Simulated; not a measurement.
# How KF expands on heating

Carobbiite (KF), cubic, space group Fm3̄m (No. 225), a = 5.421 Å. Computed with PBE phonons from the program in the quasi-harmonic approximation.

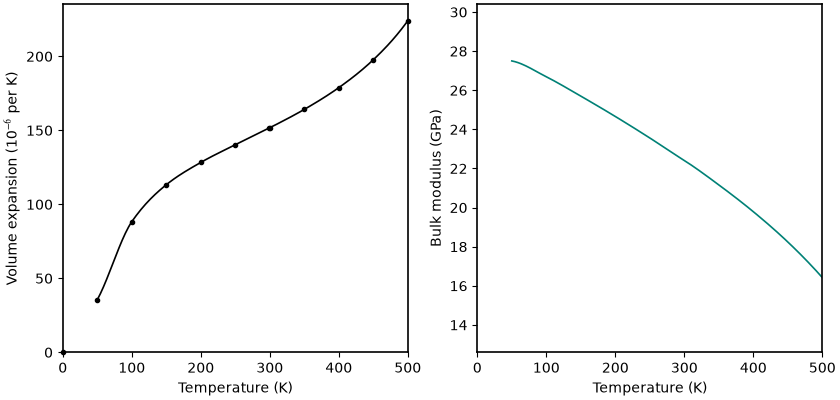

At 300 K the volume grows by 151.8 × 10⁻⁶ per kelvin, which is 50.6 × 10⁻⁶ for a length. The bulk modulus falls from 27.7 GPa near 0 K to 16.4 GPa at 500 K. The quasi-harmonic approximation behind this lets the phonons depend on the volume and on nothing else, which fails near melting.

Run time: 12 min on 4 threads of Arm Neoverse V1, shared host (DFPT phonons and thermal expansion, PBE, KF, 2 atoms, k-mesh 8×8×8, cutoff 487.2 eV, q-mesh 4×4×4).
